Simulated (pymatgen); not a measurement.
# Powder pattern of Ba₂CoGe₂O₇

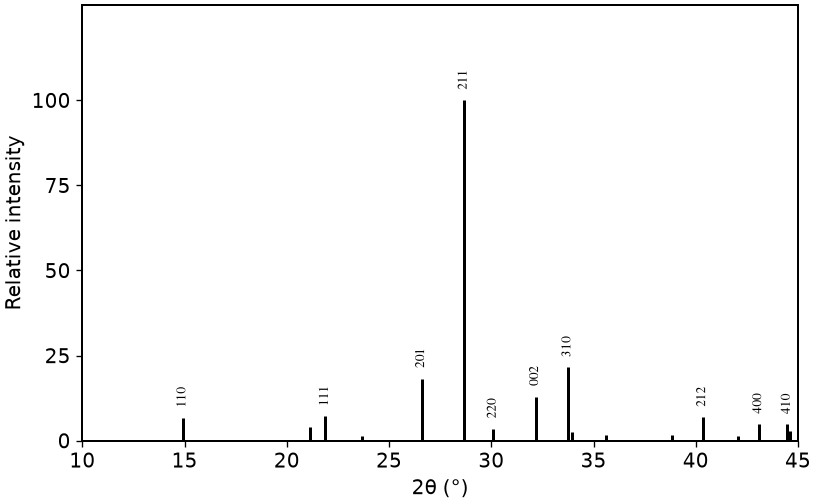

Ba₂CoGe₂O₇, tetragonal, space group P4̄2₁m (No. 113), with a = 8.392 Å and c = 5.561 Å. What is shown is a simulation from the crystal structure: Cu Kα₁ radiation (1.5406 Å), from 10° to 45°, kinematic theory, B factors of 0.5 to 1.0 Å². Lines under 1 % of the strongest are left out.

The strongest line is (211) at 2θ = 28.67°, which by Bragg's law belongs to a spacing of 3.111 Å. The next strongest, (310) at 33.75°, reaches 22 % of it. The first line, (110) at 14.92°, comes from the widest-spaced planes that reflect noticeably, 5.934 Å apart. (211) gathers 16 equivalent planes, which helps it to its height in a powder.

The nine strongest lines:

| 2θ (°) | d (Å) | hkl | planes | relative intensity |
| --- | --- | --- | --- | --- |
| 14.92 | 5.934 | 110 | 4 | 7 |
| 21.89 | 4.058 | 111 | 8 | 7 |
| 26.59 | 3.349 | 201 | 8 | 18 |
| 28.67 | 3.111 | 211 | 16 | 100 |
| 32.17 | 2.780 | 002 | 2 | 13 |
| 33.75 | 2.654 | 310 | 8 | 22 |
| 40.34 | 2.234 | 212 | 16 | 7 |
| 43.08 | 2.098 | 400 | 4 | 5 |
| 44.48 | 2.035 | 410 | 8 | 5 |

Measured cost: 1.5 s on 1 thread of Arm Neoverse V2, shared host (pymatgen, X-ray powder pattern, Ba2CoGe2O7).
